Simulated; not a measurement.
# SrCl₂: crystal structure

SrCl₂ in the cubic space group Fm3̄m; a = 6.799 Å. The picture shows the structure after relaxing cell and atoms with LDA.

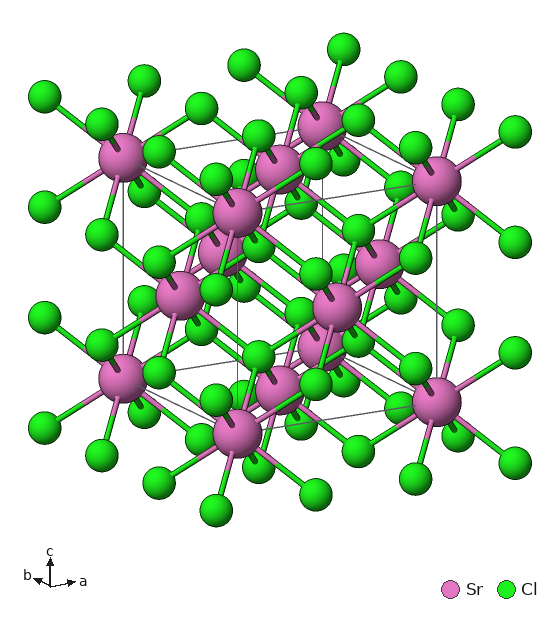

The frame is the conventional cell. Atoms beyond the cell are drawn where they complete the neighbours of those inside.

## Read from the plot

1. How many Cl atoms surround each Sr, and how are they arranged?
2. And seen from Cl: to which atoms is it bound?
3. Which formula do these two numbers give?

## Answers

1. Eight Cl, at the corners of a regular cube, 2.94 Å away.
2. To four Sr.
3. Each Sr has 8 bonds to Cl and each Cl has 4 to Sr, so there are 8/4 = 2 Cl for each Sr: SrCl₂.

The run (cell relaxation, LDA, SrCl2, 3 atoms, k-mesh 6×6×6, cutoff 420 eV) took 1.3 s on 4 threads of Arm Neoverse V2, shared host.
